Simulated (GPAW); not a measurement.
## TlBr: optical spectrum from first principles

Wanted: where TlBr starts to absorb, how strongly, and its refractive index.

Program: GPAW 26.7.0. Level of theory: DFT, LDA, plane-wave PAW (GPAW data sets), scalar-relativistic, RPA, optical limit. Results are calculated unless marked as measured.

## (1) Starting point

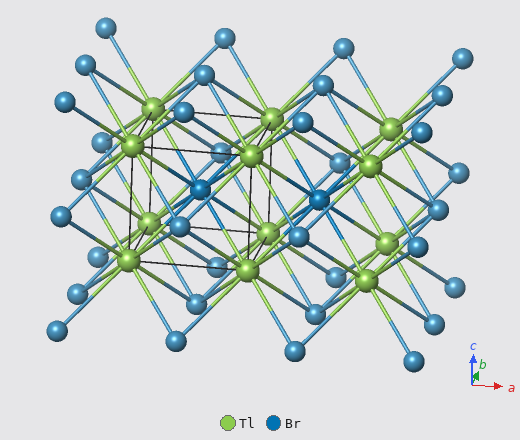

The cell as given, slightly off an axis (thallium green, bromine blue). 2×1×1 cells are drawn. Some periodic images of atoms are drawn too.

As a file:

```cif
data_structure
_symmetry_space_group_name_H-M 'P 1'
_symmetry_Int_Tables_number 1
_cell_length_a 3.9800
_cell_length_b 3.9800
_cell_length_c 3.9800
_cell_angle_alpha 90.000
_cell_angle_beta 90.000
_cell_angle_gamma 90.000
_cell_volume 63.04
loop_
_atom_site_label
_atom_site_type_symbol
_atom_site_fract_x
_atom_site_fract_y
_atom_site_fract_z
_atom_site_occupancy
Tl1 Tl 0.00000 0.00000 0.00000 1
Br2 Br 0.50000 0.50000 0.50000 1
```

## (2) Bands for the response

At the fixed density, many empty bands are solved on the mesh of the response, since the spectrum sums over them.

This step: DFT, LDA, plane-wave PAW (GPAW data sets), scalar-relativistic, bands at fixed density (GPAW 26.7.0).

nscf.py

```python
from ase.dft.bandgap import bandgap
from gpaw import GPAW, FermiDirac

calc = GPAW('gs.gpw').fixed_density(kpts={'size': (8, 8, 8), 'gamma': True}, nbands=48, convergence={'bands': 42},
                                    occupations=FermiDirac(0.001), txt='nscf.txt')
print('gap (eV)', bandgap(calc, output=None)[0])
print('direct gap (eV)', bandgap(calc, direct=True, output=None)[0])
print('top band over the Fermi level (eV)', min(calc.get_eigenvalues(kpt=k)[41] for k in range(len(calc.get_ibz_k_points()))) - calc.get_fermi_level())
calc.write('full.gpw', mode='all')
```

Command:

```
$ OMP_NUM_THREADS=1 python nscf.py
```

Numbers of over 12 decimals in the logs are rounded to 6 here.

Log:

```text
Diagonalizing LCAO Hamiltonian
Converting LCAO to pw mode
convergence criteria:
- Maximum integral of absolute [eigenst]ate change: 4e-08 eV^2 / valence electron
maximum number of iterations: 150

SCF iterations
|iter     |      energy | eigst |  dens |
|iter:   1||             | +3.64 |       |
|iter:   2||             | +2.28 |       |
|iter:   3||             | +1.33 |       |
|iter:   4||             | +0.27 |       |
|iter:   5||             | -0.64 |       |
|iter:   6||             | -1.52 |       |
|iter:   7||             | -2.27 |       |
|iter:   8||             | -3.11 |       |
|iter:   9||             | -3.91 |       |
|iter:  10||             | -4.75 |       |
|iter:  11||             | -5.51 |       |
|iter:  12||             | -6.29 |       |
|iter:  13||             | -6.95 |       |
|iter:  14||             | -7.45c|       |
SCF steps: 14
  __  _  _
 | _ |_)|_||  |
 |__||  | ||/\| - 26.7.0

Versions:
  Python: 3.12.14
  ASE:    3.29.0
  Numpy:  2.5.5
  Scipy:  1.18.1
  Libxc:  7.0.0

Input parameters:
  mode=PW(ecut=450.000000),
  convergence={'bands': 42},
  gpts=array([20, 20, 20]),
  kpts=MonkhorstPack(size=(8, 8, 8), gamma=True),
  maxiter=150,
  nbands=48,
  occupations=Occupations(name='fermi-dirac', width=0.001, fixmagmom=False),
  parallel={},
  xc=XC(name='LDA')

--- standard output ---
gap (eV) 1.627456
direct gap (eV) 1.627456
top band over the Fermi level (eV) 30.934932
```

It took 36 s on 1 thread of Intel Xeon Platinum 8259CL at 2.50GHz (Skylake/Cascade Lake), shared host; peak memory 0.19 GiB.

Numbers from this step:

```
gap on the k-mesh      : 1.627 eV
direct gap on the mesh : 1.627 eV
```

## (3) Dielectric function, RPA

Transitions between filled and empty bands, summed over the zone, give the optical response, so mesh, band count and broadening shape it.

The induced potential is part of this response.

This step: DFT, LDA, plane-wave PAW (GPAW data sets), scalar-relativistic, RPA, optical limit (GPAW 26.7.0).

df.py

```python
from gpaw.response.df import DielectricFunction

df = DielectricFunction('full.gpw', frequencies={'type': 'nonlinear', 'domega0': 0.03, 'omega2': 8},
                        ecut=80,
                        eta=0.1,
                        nbands=42,
                        txt='df.txt')
for direction in ['x']:
    df.get_dielectric_function(xc='RPA', direction=direction, filename=f'df_{direction}.csv')
```

Command:

```
$ OMP_NUM_THREADS=1 python df.py
```

Log:

```text
Using integrator: PointIntegrator
NonLinearFrequencyDescriptor(from 0.000 to 49.845 eV, 465 points)
Nonperiodic BCs:  [False False False]
Using integrator: PointIntegrator
NonLinearFrequencyDescriptor(from 0.000 to 49.845 eV, 465 points)
Nonperiodic BCs:  [False False False]

Calculating chi0 body with:
    Ground state adapter containing:
    Number of spins: 1
    Number of kpoints: 512
    Number of irreducible kpoints: 35
    Number of completely occupied states: 10
    Number of partially occupied states: 10

    Linear response parametrization:
    q_c: [0.0, 0.0, 0.0]
    Number of frequency points: 465
    Planewave cutoff: 80.0
    Number of bands: 42
    Number of planewaves: 93
    Broadening (eta): 0.1

Integrating chi0 body.

Symmetries of q_c:
    Direct symmetries (Uq -> q): 48
    Indirect symmetries (TUq -> q): 0
In total 48 allowed symmetries.

35 groups of equivalent kpoints. 93.1640625% reduction.

Integral kind: spectral function

Calculating chi0 optical extensions with:
    Ground state adapter containing:
    Number of spins: 1
    Number of kpoints: 512
    Number of irreducible kpoints: 35
    Number of completely occupied states: 10
    Number of partially occupied states: 10

    Linear response parametrization:
    Number of frequency points: 465
    Planewave cutoff: 80.0
    Number of bands: 42
    Number of planewaves: 93
    Broadening (eta): 0.1
Integrating chi0 head and wings.

Symmetries of q_c:
    Direct symmetries (Uq -> q): 48
    Indirect symmetries (TUq -> q): 0
In total 48 allowed symmetries.

35 groups of equivalent kpoints. 93.1640625% reduction.

Integral kind: spectral function wings
```

It took 9.8 s on 1 thread; peak memory 0.4 GiB.

Numbers from this step:

| Quantity | Value |
| --- | --- |
| electronic dielectric constant ε∞, mean over x, y and z (by symmetry where fewer were run) | 6.077 |
| main peak of Im epsilon, first axis | 4.696 eV |
| centre of weight of the strongest loss peak in the window | 17.30 eV |

Some rows of df_x.csv (energy; Re and Im without local fields; Re and Im with them):

```text
0.000000, 6.996200, -0.000000, 6.077485, -0.000000
0.555532, 7.109362, 0.042762, 6.175292, 0.037037
1.143969, 7.567841, 0.134646, 6.575677, 0.118922
1.768324, 7.570808, 0.627495, 6.507232, 0.577040
2.431988, 9.755830, 2.688163, 8.380316, 2.404776
3.138794, 9.240773, 4.020840, 7.797360, 3.479095
3.893091, 12.909714, 7.093241, 10.511353, 5.488988
4.699832, 1.151628, 14.526818, 2.203866, 12.146903
5.564682, -1.888667, 6.476408, -1.522494, 5.705066
6.494155, -0.841374, 3.873094, -0.716949, 3.323609
7.495775, -1.426622, 2.558085, -1.382696, 2.267921
8.578281, 0.178284, 2.842209, 0.533869, 2.219909
9.751884, -0.716740, 2.022428, -0.255972, 1.749963
11.028587, 0.052935, 1.450152, 0.264502, 1.253143
12.422601, 0.367046, 1.349192, 0.511289, 0.959550
13.950874, -0.253255, 1.126068, 0.202392, 1.165057
15.633783, 0.003059, 1.187604, 0.487989, 1.142611
17.496047, -0.003873, 0.492140, 0.290699, 0.413541
19.567954, 0.273910, 0.265124, 0.526770, 0.418874
```

The Im ε, E ∥ x has structure finer than the step of the table below, so its rows give means over 1 eV, whole bins alone (the curve runs from 0 to 19.9 eV). Peaks (eV: height): 2.9: 5.52, 4.2: 11.0, 4.7: 12.1, 9.5: 2.51.

Values under the direct gap are tails of Lorentzian lines. Im ε, E ∥ x against photon energy; means over each step:

| photon energy (eV) | Im ε, E ∥ x |
| --- | --- |
| 1 | 0.130 |
| 2 | 0.933 |
| 3 | 3.55 |
| 4 | 7.27 |
| 5 | 8.86 |
| 6 | 4.49 |
| 7 | 3.23 |
| 8 | 1.49 |
| 9 | 2.16 |
| 10 | 1.83 |
| 11 | 1.03 |
| 12 | 1.09 |
| 13 | 1.09 |
| 14 | 1.13 |
| 15 | 1.02 |
| 16 | 1.15 |
| 17 | 0.608 |
| 18 | 0.431 |
| 19 | 0.414 |

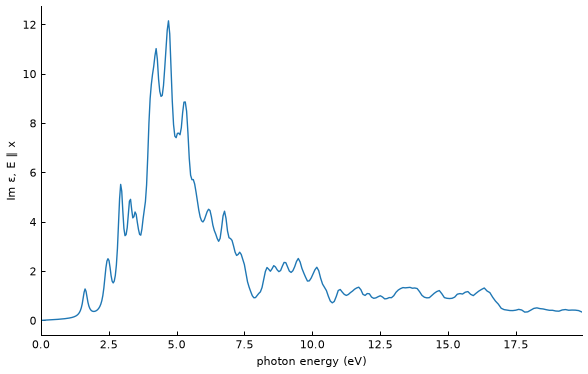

Im ε, E ∥ x against photon energy.

Table of Re ε, E ∥ x by photon energy:

| photon energy (eV) | Re ε, E ∥ x |
| --- | --- |
| 0 | 6.08 |
| 2 | 7.28 |
| 4 | 10.3 |
| 6 | -0.586 |
| 8 | 0.348 |
| 10 | 0.216 |
| 12 | 0.345 |
| 14 | 0.220 |
| 16 | 0.439 |
| 18 | 0.473 |

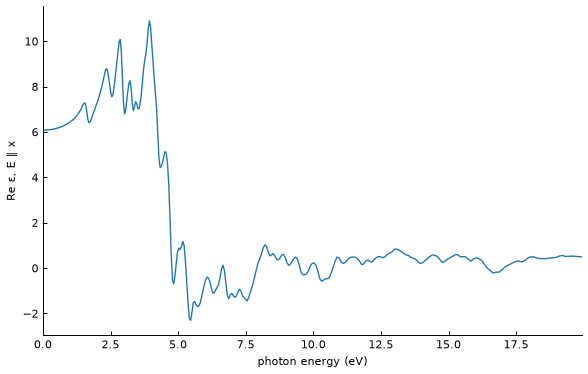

Re ε, E ∥ x against photon energy.

The refractive index n and extinction k by photon energy:

| photon energy (eV) | n | k |
| --- | --- | --- |
| 0 | 2.47 | 0 |
| 2 | 2.70 | 0.0693 |
| 4 | 3.44 | 1.23 |
| 6 | 1.32 | 1.53 |
| 8 | 0.853 | 0.618 |
| 10 | 1.01 | 0.898 |
| 12 | 0.856 | 0.623 |
| 14 | 0.814 | 0.664 |
| 16 | 0.893 | 0.599 |
| 18 | 0.735 | 0.262 |

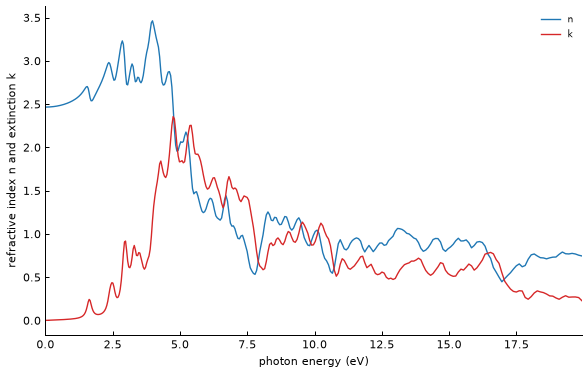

Refractive index n and extinction k against photon energy.

The Im ε, E ∥ x has structure finer than the step of the table below, so its rows give means over 1 eV, whole bins alone (the curve runs from 0 to 19.9 eV). Peaks (eV: height): without local fields 2.9: 6.25, 4.2: 13.4, 4.7: 14.6, 5.3: 11.0, 8.3: 3.82; with local fields 2.9: 5.52, 4.2: 11.0, 4.7: 12.1, 9.5: 2.51.

Values under the direct gap are tails of Lorentzian lines. Table of Im ε, E ∥ x by photon energy; means over each step:

```
photon energy (eV)  without local fields  with local fields
                 1                 0.146              0.130
                 2                  1.03              0.933
                 3                  4.06               3.55
                 4                  8.98               7.27
                 5                  10.5               8.86
                 6                  5.20               4.49
                 7                  3.71               3.23
                 8                  2.30               1.49
                 9                  2.96               2.16
                10                  2.07               1.83
                11                  1.24               1.03
                12                  1.41               1.09
                13                  1.61               1.09
                14                  1.31               1.13
                15                  1.18               1.02
                16                  1.12               1.15
                17                 0.542              0.608
                18                 0.473              0.431
                19                 0.422              0.414
```

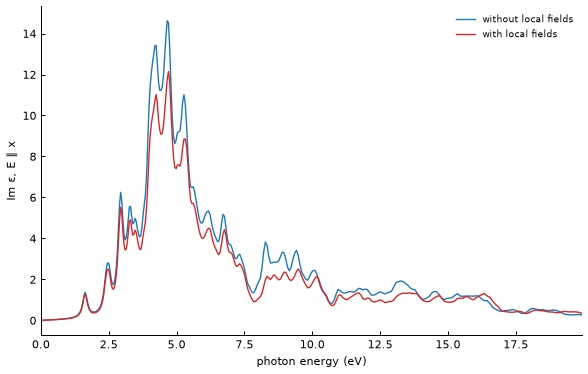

Im ε, E ∥ x against photon energy.

The reflectivity at normal incidence, E ∥ x has structure finer than the step of the table below, so its rows give means over 1 eV, whole bins alone (the curve runs from 0 to 19.9 eV). Peaks (eV: height): 2.9: 29.7, 4.7: 43.8, 5.4: 45.1, 7.6: 42.7, 9.6: 24.2, 10.6: 29.1, 16.9: 25.5.

Table of reflectivity at normal incidence, E ∥ x by photon energy; means over each step:

```csv
photon energy (eV),"reflectivity at normal incidence, E ∥ x (%)"
1,19.1
2,21.8
3,25.8
4,32.2
5,39.4
6,35.6
7,33.5
8,21.6
9,16.9
10,22.7
11,14.3
12,10.8
13,7.35
14,10.4
15,9.00
16,11.6
17,18.9
18,6.45
19,4.54
```

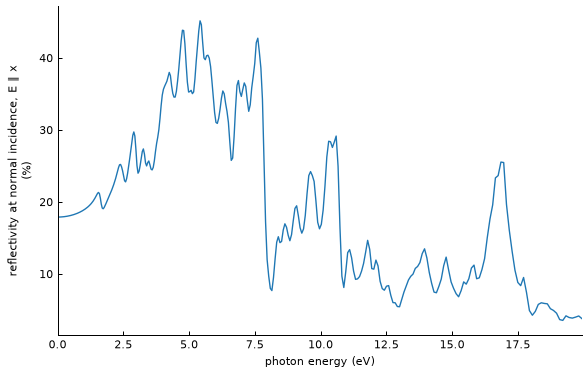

Reflectivity at normal incidence, E ∥ x, plotted against photon energy.

At chosen wavelengths:

| wavelength (nm) | n | k | R (%) | 1/α |
| --- | --- | --- | --- | --- |
| 1550 | 2.51 | 0.012 | 18.5 | 10 µm |
| 633 | 2.67 | 0.068 | 20.8 | 739 nm |
| 405 | 2.73 | 0.679 | 24.0 | 47 nm |
| 365 | 2.78 | 0.750 | 25.1 | 39 nm |
| 308 | 3.41 | 1.323 | 35.6 | 19 nm |
| 248 | 2.04 | 1.834 | 35.3 | 11 nm |
| 193 | 1.18 | 1.508 | 32.9 | 10 nm |

Below the direct gap, k and the depth come from the tails of the Lorentzian lines, not from transitions.

## (4) Summary of results

| Item | Value |
| --- | --- |
| electronic dielectric constant ε∞, mean over x, y and z (by symmetry where fewer were run) (RPA) | 6.08 |
| main peak of Im epsilon, first axis | 4.70 eV |
| centre of weight of the strongest loss peak in the window, first axis | 17.3 eV |

**Reading.** At this level (LDA, RPA) TlBr has ε∞ = 6.08 and n = 2.51 at 1550 nm, and Im ε peaks at 4.7 eV. On the mesh the gap is 1.63 eV and the least direct gap 1.63 eV. Local fields change the static value along x from 7.00 to 6.08 (-13 %). Distinct maxima of Im ε, read by a parabola through the highest points, lie at 2.95 eV (5.5), 4.24 eV (11), 4.70 eV (12) and 5.29 eV (8.9). Excitons and phonon-assisted transitions are missing; LDA gaps are as a rule too small, which pulls the onset down and ε∞ up, while the missing spin-orbit coupling works the other way with such heavy atoms. Spin-orbit coupling is left out although heavy atoms are present. The sum runs over mesh points, so small or evenly spaced maxima can still be ripples of the mesh.

[Machine, clock and banner lines and Python warnings are left out of the logs.]

[Logs are printed without paths, hosts, clocks, repeated set-up lines and the standing remarks that a program may print on its own settings, such as how far it seeks lower states.]

[Hosts, paths, dates, database ids (printed as entryN), source tags and the programs' standing remarks are cut or masked in the printed files.]
